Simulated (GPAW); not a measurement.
# A resonance of the S K edge of Na2S (Fm-3m) against bond length

The cell was scaled uniformly, with the atoms at fixed fractional places, and the S K spectrum of atom 1 (8 Na at 2.83 Å (cubic, site symmetry m-3m) at V × 1) was computed each time (GPAW, PBE, full core hole (charged cell), 12-atom cell with 6.5 Å between holes, 3×3×3 k points, dipole transitions, Gaussian full width 0.9 eV up to 4 eV, rising linearly to 3.5 eV at 25 eV). One of the maxima over 12 eV that can be followed through the series is drawn at random; its energy counts from each run's own zero, the lowest empty level, and is refined by a parabola through three grid points.

| volume | nearest distance R (Å) | maximum (eV) |
| --- | --- | --- |
| V × 0.91 | 2.747 | 15.00 |
| V × 0.97 | 2.806 | ? |
| V × 1 | 2.835 | 14.34 |
| V × 1.03 | 2.863 | 14.14 |

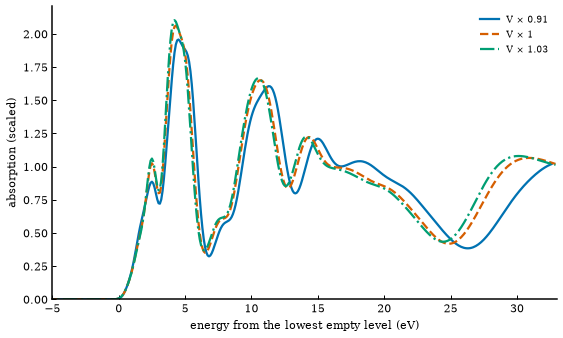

The spectra of the runs whose value is given.

The database entry behind the starting cell differs from later determinations by our own check (about 0.15 % long), so it need not match the best structure at ambient conditions.

Question: A scattering resonance should follow E = a + b/R². Fit this to the given rows and predict the maximum at V × 0.97.

With x = 1/R²: 0.13252, 0.12442 and 0.12200 Å⁻², mean 0.12631; the mean of E is 14.493 eV. Σ(x − x̄)(E − Ē) = 0.004959 and Σ(x − x̄)² = 6.071e-05, so b = 81.7 eV Å² and a = 14.493 − 81.7 × 0.12631 = 4.18 eV. The line passes the given rows within 0.00 eV. At R = 2.806 Å, x = 0.12701 and E = 14.55 eV. The run gives 14.55 eV: the interpolation misses by +0.00 eV, against a total move of 0.86 eV over the series. The offset a shouldn't be read as the rule's energy origin: the zero itself moves with volume. Over so small a range of R any smooth trend fits this form. The mesh is coarse (0.32 Å⁻¹ between points), so small maxima may be mesh ripples. Lifetime broadening is put in by hand, and intensities beyond about 20 eV depend on it and on the partial waves; weight that the partial waves miss at high energy is lost.

Wall times in the study that this comes from, which may hold more runs than are used here (GPAW, PBE, Na2S, cutoff 500 eV), all on 2 MPI ranks of Arm Neoverse V1, shared host:

| run | atoms | k-mesh | spectrum's k-mesh | empty bands | core hole | wall time |
| --- | --- | --- | --- | --- | --- | --- |
| SCF | 3 | 7×7×7 | – | – | – | 7.6 s |
| core-level spectrum | 12 | 3×3×3 | 3×3×3 | 169 | FCH | 1.8 min |
| core-level spectrum | 12 | 3×3×3 | 3×3×3 | 154 | FCH | 98 s |
| core-level spectrum | 12 | 3×3×3 | 3×3×3 | 164 | FCH | 1.9 min |
| core-level spectrum | 12 | 3×3×3 | 3×3×3 | 174 | FCH | 1.9 min |

[Hosts, paths, dates, database ids (printed as entryN), source tags and the programs' standing remarks are cut or masked in the printed files.]

[Lists of maxima count a maximum above −3 eV only where it reaches 4 % of the highest in the window and stands out from its surroundings by 2 % of it (1.5 % where it reaches 55 %); shoulders and weaker maxima are passed over, and of the rest the first, up to two pre-edge ones and the few strongest are named.]
